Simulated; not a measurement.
# How the atoms of ZnCu₂SnS₄ vibrate

ZnCu₂SnS₄ in the tetragonal space group I4̄. The arrows show how the atoms move in two of the vibrations at the zone centre; half a period later all arrows turn round. Modes computed with PBEsol from force constants that density-functional perturbation theory gave on 4 × 4 × 4 wavevectors (a plane-wave cutoff of 420 eV and 8 × 8 × 8 k-points), at the computed lattice constants.

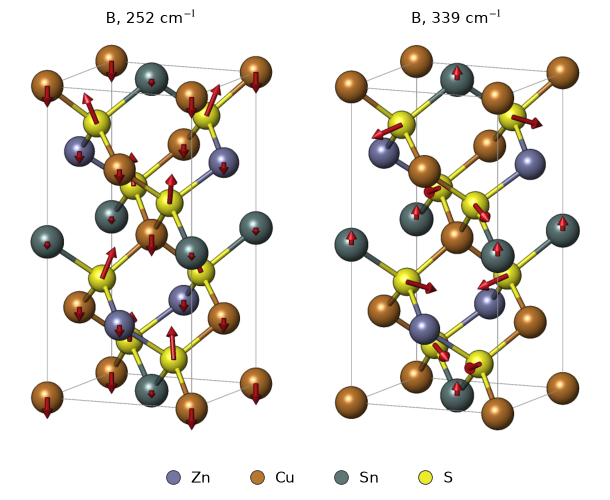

- The B mode at 252 cm⁻¹: S has 71 % of the kinetic energy. It absorbs infrared light.
- The B mode at 339 cm⁻¹: S has 85 % of the kinetic energy. It absorbs infrared light.
- The electric field that a polar vibration sets up near the zone centre splits off a longitudinal mode at a higher frequency, which isn't drawn here.

The run (DFPT phonons, PBEsol, ZnCu2SnS4, 8 atoms, k-mesh 8×8×8, cutoff 420 eV, q-mesh 4×4×4) took 2.7 min on 1 × NVIDIA GB200 (shared by up to 2 runs) with 16 threads of Arm Neoverse V2, shared host.
